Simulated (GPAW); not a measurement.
# Energy loss in MoP at growing momentum

MoP in the hexagonal space group P6̄m2, a = 3.223 Å and c = 3.191 Å. GPAW computed the loss function with PBE in the random-phase approximation, with local fields, on 12 × 12 × 11 k-points and with Lorentzian lines of 0.30 eV full width. Each curve belongs to one momentum that the fast electron hands over, and is widened by a Gaussian of 0.8 eV, much as a spectrometer would do.

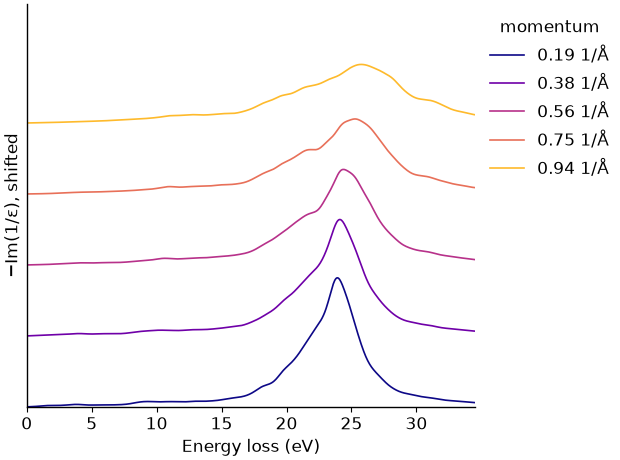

```
momentum (1/Å)  highest point (eV)  its height
          0.19                23.9        4.39
          0.38                24.1        3.96
          0.56                24.4        3.25
          0.75                25.2        2.55
          0.94                25.8        1.99
```

The highest point moves up with momentum, from 23.9 to 25.8 eV. Its height falls with each step. All momenta lie at a right angle to the main axis.

Small ripples in the curves can come from the mesh.

Measured cost of this study's runs, whether or not they are used above (GPAW, PBE, MoP, 2 atoms, cutoff 500 eV), all on 1 thread of Arm Neoverse V1, shared host:

| run | k-mesh | local-field cutoff | wall time |
| --- | --- | --- | --- |
| SCF | 9×9×7 | – | 13 s |
| states at fixed density | 12×12×11 | – | 96 s |
| loss spectrum | 12×12×11 | 50 eV | 98 s |

Each time is that of one step. Some steps read the files of earlier runs, which need not all be listed here.
